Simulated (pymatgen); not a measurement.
# Diffraction lines of EuS

EuS in the cubic space group Fm3̄m; a = 5.957 Å. What is shown is a simulation from the crystal structure: X-rays of 0.3542 Å, from 2° to 15°, kinematic theory, B factors of 0.6 to 1.0 Å². Lines under 0.5 % of the strongest are left out.

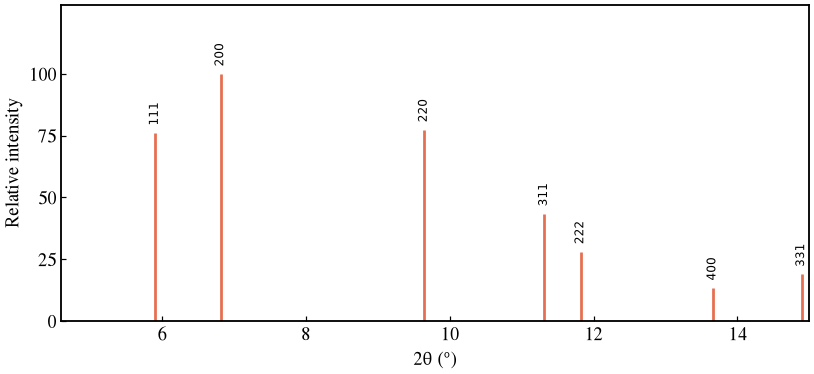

The strongest line is (200) at 2θ = 6.82°, which by Bragg's law belongs to a spacing of 2.978 Å. The next strongest, (220) at 9.65°, reaches 77 % of it. Mixed indices such as (100) or (110) don't occur, because the cell is face-centred. In a cubic cell a = d√(h² + k² + l²); (111) at 5.90° has d = 3.4393 Å and so gives a = 3.4393 × √3 = 5.957 Å.

The run (pymatgen, X-ray powder pattern, EuS) took 3.3 s on 1 thread of Arm Neoverse N1, shared host.
